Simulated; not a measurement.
# X-ray emission from the valence band of GeS monolayer compressed by 2 %

GeS monolayer compressed by 2 %, a = 3.573 Å and b = 4.213 Å in the plane. Computed with PBEsol (a plane-wave cutoff of 420 eV and 8 × 6 × 1 k-points). Each emission line was made from the density of states around the emitting atom, broadened by 0.3 eV (Gaussian, full width), by the core hole's lifetime and by 0.05 eV more for each eV of depth, for the lifetime of the hole that is left in the band, without transition matrix elements; energies count from the valence-band top, not from the core level.

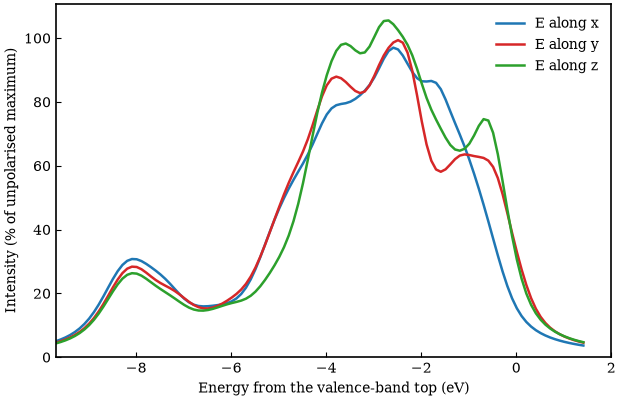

Peaks of over 60 % of a curve's maximum lie at −2.6 and −1.8 eV with E along x; −3.8, −2.5 and −1.1 eV with E along y; −3.6, −2.7 and −0.7 eV with E along z. The S K-beta line shows p states of S, and light polarised along an axis picks the p orbitals that point along it. The difference between the curves is the anisotropy of these orbitals in the crystal.

The run (SCF, states at listed k-points and DOS, PBEsol, GeS, 4 atoms, k-mesh 8×6×1, cutoff 420 eV) took 27 s on 4 threads of Intel Xeon at 2.50GHz (Skylake/Cascade Lake), shared host.
